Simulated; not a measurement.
# Phonons of AgBr

AgBr, cubic, space group Fm3̄m (No. 225); a = 5.842 Å. Frequencies computed with PBE by density-functional perturbation theory on 4 × 4 × 4 wavevectors (a plane-wave cutoff of 420 eV and 8 × 8 × 8 k-points), at the computed lattice constants. The density of states beside it is slightly smoothed.

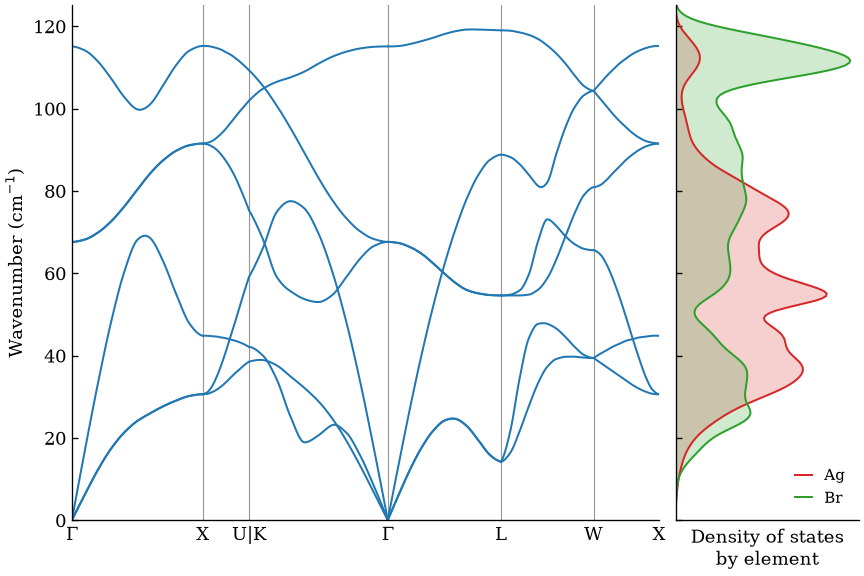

Six branches are drawn, three for each of the two atoms of the primitive cell. On the lines shown the spectrum ends at 119 cm⁻¹, at L. Half of the modes lie below 64.0 cm⁻¹. The slopes of the acoustic branches next to Γ give speeds of sound towards X of 1.1 km/s for the two transverse waves and 3.0 km/s for the longitudinal one. Along Γ–X, for example, the two lowest branches coincide: they are the transverse acoustic pair, which reaches 30.6 cm⁻¹ at X. With these modes the heat capacity at 300 K is 99 % of the Dulong–Petit value. The zero-point energy comes to 12.3 meV per atom. The LO–TO splitting is included. It puts the highest mode at Γ, approached from X, at 115 cm⁻¹; without it all modes there would lie at 67.6 cm⁻¹ or below.

| point | frequencies (cm⁻¹) |
| --- | --- |
| Γ | 0.0 (3×), 67.6 (2×), 115 |
| X | 30.6 (2×), 44.8, 91.5 (2×), 115 |
| U, K | 38.5, 42.1, 59.1, 75.3, 102, 109 |
| L | 14.2 (2×), 54.6 (2×), 88.8, 119 |
| W | 39.4 (2×), 65.6, 80.9, 104 (2×) |

Run time: 1.7 min on 4 threads of Arm Neoverse V1, shared host (DFPT phonons, PBE, AgBr, 2 atoms, k-mesh 8×8×8, cutoff 420 eV, q-mesh 4×4×4).
